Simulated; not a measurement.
# Birefringence of MoSe₂

MoSe₂ in the hexagonal space group P6₃/mmc, with a = 3.288 Å and c = 12.900 Å. The run used r²SCAN, from independent transitions between the bands, on a mesh of 9 × 9 × 2 k-points.

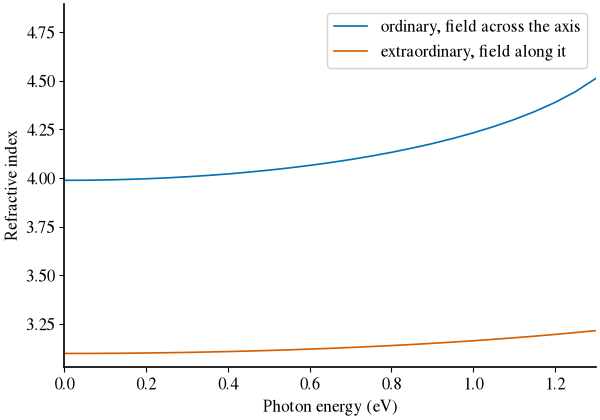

```
photon energy (eV)  ordinary  extraordinary  difference
                 0     3.988          3.098      −0.890
                 1     4.232          3.163      −1.069
```

In this calculation the crystal is optically negative below the gap: light polarised along the optic axis sees the lower index, and the difference far below the gap is −0.890. At 1.3 eV, just below the smallest vertical gap on the mesh of 1.48 eV, it is −1.297. Local fields are left out. They act differently on the two directions and can change the difference.

Small bumps, above all near the onset, can be left over from the k-mesh. The smallest gap of all, 1.05 eV on the mesh, is indirect; the weak absorption that sets in there needs phonons and is missing here. Since r²SCAN tends to underestimate gaps, a measured index is probably lower.

Measured cost: 2.8 min on 4 threads of Arm Neoverse V2, shared host (SCF and optical response, r2SCAN, MoSe2, 6 atoms, k-mesh 8×8×2, cutoff 500 eV, dense mesh 9×9×2).
